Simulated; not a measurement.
## NaHg₂: a failed or faulty run and its cure

System: NaHg₂ (P6/mmm, 3 atoms in the cell).
Method of the first run: DFT, PBE, plane waves, PAW.

The structure derives from an entry of the Crystallography Open Database. Text and figures count atoms from 1; the logs count them from 0 in places.

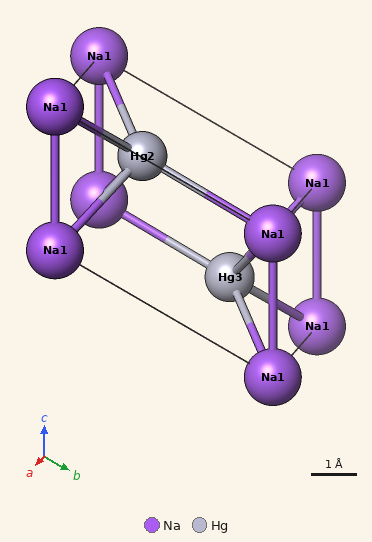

**Figure 1.** The structure as given in the input (ball-and-stick view of the cell of the calculation, seen slightly off an axis; atoms are numbered from 1 in the order of the input).

## The input, the first run
```yaml
crystal:
  lattice:
    - [5.1819229421, 0.0, 0.0]
    - [-2.5909614711, 5.5791497406, 0.0]
    - [0.0, -1.9694161843, 2.6662834971]
  atoms:
    - { symbol: Xx, position: [0.0, 0.0, 0.0] }
    - { symbol: Hg, position: [0.6666666667, 0.3333333333, 0.8333333333] }
    - { symbol: Hg, position: [0.3333333333, 0.6666666667, 0.1666666667] }
basis:
  ecutwfc: 420
kpoints:
  mp_grid: { grid: [8, 6, 13] }
hamiltonian:
  xc: pbe
scf:
  occupations: { method: gaussian, width: 0.1 }
  max_iter: 50
output:
  forces: true
  eigenvalues: true
  stress: true
```

Command:
```bash
dft run input.yaml --threads 4 --pin off --max-ram 10240MiB --backend cpu --events-out ev --progress --plain --runs-dir out
```

Hardware: 4 threads of Arm Neoverse V2, 24 GiB of memory available, shared host.

## Output (the first run)
```
Error: YAML parse error: error: line 7 column 17: `Xx` is not an element symbol (H … Og, case-exact)
 --> <input>:7:17
  |
5 |     - [0.0, -1.9694161843, 2.6662834971]
6 |   atoms:
7 |     - { symbol: Xx, position: [0.0, 0.0, 0.0] }
  |                 ^ `Xx` is not an element symbol (H … Og, case-exact)
8 |     - { symbol: Hg, position: [0.6666666667, 0.3333333333, 0.8333333333] }
9 |     - { symbol: Hg, position: [0.3333333333, 0.6666666667, 0.1666666667] }
  |
```

Q: Diagnose this run and give a change of the input that cures it.

A: The input was spoiled on purpose: an unknown element (`crystal.atoms[0].symbol`). The program refused the input: “YAML parse error: error: line 7 column 17: `Xx` is not an element symbol (H … Og, case-exact) --> <input>:7:17 | 5 | - [0.0, -1.9694161843, 2.6662834971] 6 | atoms: 7 | - { symbol: Xx, position: [0.0, 0.0, 0.0] } | ^ `Xx` is not an element symbol (H … Og, case-exact) 8 | - { symbol: Hg, position: [0.6666666667, …”

A run of the same system that converges differs from this input as follows (lines with − go, lines with + come):
```diff
-    - { symbol: Xx, position: [0.0, 0.0, 0.0] }
+    - { symbol: Na, position: [0.0, 0.0, 0.0] }
-  max_iter: 50
```

## Output, shortened to warnings, some set-up lines, iterations and results (the second run)
```
Warning: crystal.symmetry: narrowed to the stabiliser of the k-point mesh — unitary ops 24 → 2; excluded 22 operations that carry a point of the 8×6×13 mesh (shift [0, 0, 0]) off the mesh (the run samples exactly the mesh kpoints.mp_grid names, as under crystal.symmetry.detect: false, and its converged state has the mesh's symmetry, not the crystal's; ε∞, the Born charges and the force constants …
Basis set: ecut = 420 eV, 1493 PW (Γ), exchange–correlation on 72×90×48 points (8 copies of the dense FFT grid, shifted against one another)
Symmetry: 2 space group operations
k-points: 314 of 624
Initial density: superposition of atomic densities (neutral atoms: chi_scale 0, normalization atom), corrected by the library's trained network
[...]
SCF iter   1: F=—  HF=-29114.051252 eV  |F-HF|=—  |Δ(HF+E_count)|=         —  Δρ=1.50e-3  dr2=4.62e-3  ethr=1.77e-3  ⟨swp⟩=5.8  Hψ=35854  notcnv=0
SCF iter   2: F=—  HF=-29114.051961 eV  |F-HF|=—  |Δ(HF+E_count)|=   7.08e-4  Δρ=1.10e-3  dr2=2.90e-3  ethr=9.42e-6  ⟨swp⟩=2.0  Hψ=15038  notcnv=0
SCF iter   3: F=—  HF=-29114.051330 eV  |F-HF|=—  |Δ(HF+E_count)|=   6.30e-4  Δρ=4.42e-4  dr2=5.59e-4  ethr=5.92e-6  ⟨swp⟩=1.6  Hψ=9285  notcnv=0
SCF iter   4: F=—  HF=-29114.051171 eV  |F-HF|=—  |Δ(HF+E_count)|=   1.59e-4  Δρ=1.60e-4  dr2=3.78e-5  ethr=1.14e-6  ⟨swp⟩=2.2  Hψ=11533  notcnv=0
SCF iter   5: F=—  HF=-29114.051174 eV  |F-HF|=—  |Δ(HF+E_count)|=   2.58e-6  Δρ=5.19e-5  dr2=4.16e-6  ethr=7.72e-8  ⟨swp⟩=2.0  Hψ=11036  notcnv=0
SCF iter   6: F=—  HF=-29114.051173 eV  |F-HF|=—  |Δ(HF+E_count)|=   5.93e-7  Δρ=1.51e-5  dr2=1.32e-7  ethr=8.48e-9  ⟨swp⟩=2.0  Hψ=13963  notcnv=0
SCF iter   7: F=-29114.051174 eV  HF=-29114.051174 eV  |F-HF|=1.80e-9  |Δ(HF+E_count)|=   8.76e-8  Δρ=5.53e-6  dr2=1.59e-8  ethr=2.04e-10  ⟨swp⟩=7.8  Hψ=37080  notcnv=0
SCF 1 converged in 7 iterations: F = -29114.051174 eV  dr2 = 1.59e-8
SCF converged after 7 iterations
Free energy (F): -29114.051174 eV
Harris-Foulkes:  -29114.051174 eV  (|F-HF|=1.80e-9)
Internal energy: -29114.045062 eV  (E = F + TS)
E sigma→0 (E₀):  -29114.048118 eV
Entropy (-TS):   -0.006112 eV (-2.037 meV/atom)
Fermi energy:    10.099500 eV
--- Per-component energies (eV) ---
  E_band       = -1134.605849
  E_kinetic    = 1329.290842
  E_local      = -7167.593099  (includes V_loc(G=0)·N_el)
  E_nonlocal   = 258.105556
  E_hartree    = 2972.661481
  E_xc         = -480.761880
  E_vxc        = -575.834429  (∫ρ·V_xc dr)
  E_paw        = -20151.963656  (= ΣΔE_a)
  E_vpaw       = -923.900130  (= ΣTr[D̂ρ^β])
  E_aug_tail   = 0.001813  (compensation charges beyond the density's cutoff)
  E_ewald      = -5873.786118
  E_smearing   = -0.006112  (= −TS)
  E_closure    = -0.000000  (closes the sum)
  Σ components = -29114.051174   (vs F -29114.051174, Δ=0.00e0)
--- Forces (eV/Å), atoms counted from 1 ---
  atom   1  Na     0.00000000     0.00000000     0.00000000
  atom   2  Hg     0.00627800     0.00325274     0.00221187
  atom   3  Hg    -0.00627800    -0.00325274    -0.00221187
  max |Σ_I F_I| component: 0.00e0 eV/Å
--- Stress (GPa, compression-positive) ---
        0.057010      -0.048549       0.105887
       -0.048549       0.118202      -0.153998
        0.105887      -0.153998       0.337303
  P = ⅓ Tr σ = 0.1708 GPa (1.708 kbar)
```

## The two runs side by side

| quantity | the first run | the second run |
| --- | --- | --- |
| outcome | refused | converged |
| free energy per atom (eV) | – | −9704.6837 |
| gap on the mesh (eV) | – | 0.00 |
| pressure (GPa) | – | 0.17 |
| volume per atom (Å³) | – | 25.69 |
| largest force (eV/Å) | – | 0.007 |
| SCF iterations | – | 7 |
| irreducible k-points | – | 314 |
| plane waves at Γ | – | 1493 |

Notes on the second run: Warnings of the run: the k-point mesh lowers the symmetry that the run can use. Spin–orbit coupling is left out, which matters for Hg.
